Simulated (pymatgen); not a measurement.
# Zn₃CdSe₄ seen with X-rays and with neutrons

Zn₃CdSe₄ in the orthorhombic space group Amm2; a = 4.140 Å, b = 8.287 Å and c = 11.727 Å (computed by DFT). Both patterns were computed from this one structure by kinematic theory, for Cu Kα radiation (1.5418 Å) and neutrons of 2.52 Å (nuclear scattering alone). The axis d doesn’t depend on the wavelength, so lines of the same planes stand at the same place.

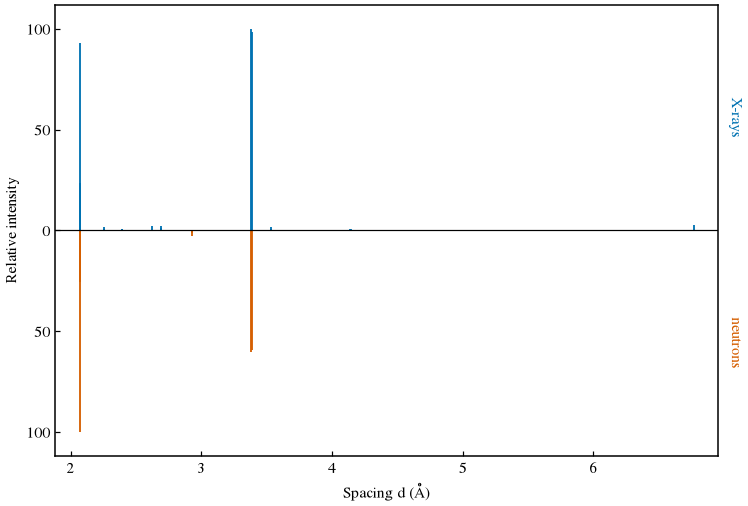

In the range that both cover, (102) (d = 3.382 Å) is the strongest line with X-rays and (124) (d = 2.072 Å) with neutrons. (102) goes from 100 % with X-rays to 60 % with neutrons. X-rays scatter from electrons, so Cd with 48 of them outweighs Zn with 30, and the atoms' scattering falls off towards small d. Neutrons scatter from nuclei, without such a fall-off, and with scattering lengths that have nothing to do with the number of electrons: 4.9 fm for Cd, 8.0 fm for Se and 5.7 fm for Zn. The X-ray pattern was computed with B factors of 0.7 to 0.9 Å², the neutron pattern with the atoms at rest. Both patterns are scaled to their strongest line in the range shown; lines under about 1 % are missing. Whether Zn₃CdSe₄ takes this structure at room conditions isn't tested here.

Measured cost of the runs behind these results (pymatgen, Zn3CdSe4), all on 1 thread of Arm Neoverse V2, shared host:

| run | wall time |
| --- | --- |
| X-ray powder pattern | 1.3 s |
| neutron powder pattern | 1.5 s |
